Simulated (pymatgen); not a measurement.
# Simulated neutron powder pattern of NdAlGe

NdAlGe is tetragonal, space group I4₁md (No. 109). What is shown is a simulation from the crystal structure: neutrons of 1 Å, from 1° to 40°, kinematic theory, the atoms at rest. Lines under 0.5 % of the strongest are left out.

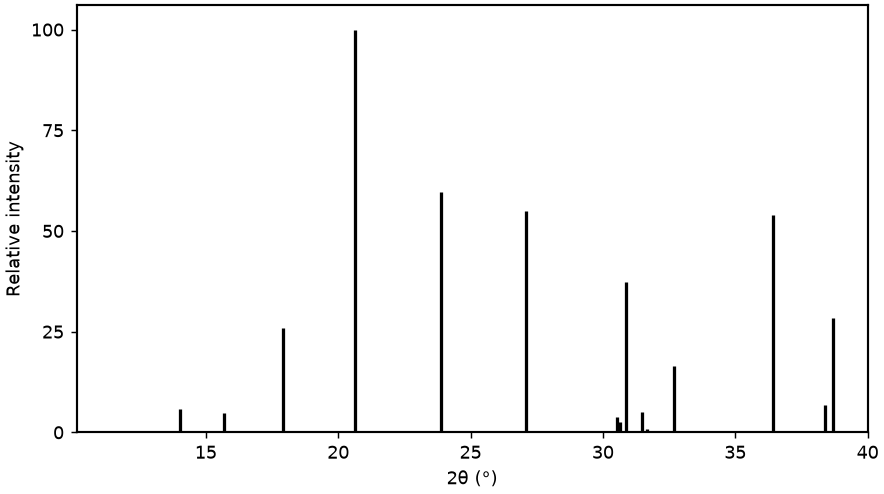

## Questions

1. Where would the line at 23.89° stand with neutrons of 1.54 Å?
2. What d belongs to the highest line, at 2θ = 20.64°?
3. (200) stands at 27.10° and (004) at 15.69°. What are a and c of this tetragonal cell?
4. How many lines reach a fifth of the strongest?

## Answers

1. The spacing stays at 2.416 Å, so sin θ = 1.54 / (2 × 2.416) = 0.3187 and 2θ = 37.2°.
2. d = λ / (2 sin θ) = 1.0000 / (2 × sin 10.320°) = 2.791 Å; the planes are (112).
3. (200) gives a = d√(h² + k²) = 2.134 × 2.000 = 4.27 Å; (004) gives c = 4d = 4 × 3.664 = 14.66 Å.
4. Seven: at 17.9°, 20.6°, 23.9°, 27.1°, 30.9°, 36.4° and 38.7°.

The run (pymatgen, neutron powder pattern, NdAlGe) took 1.5 s on 1 thread of Arm Neoverse V1, shared host.
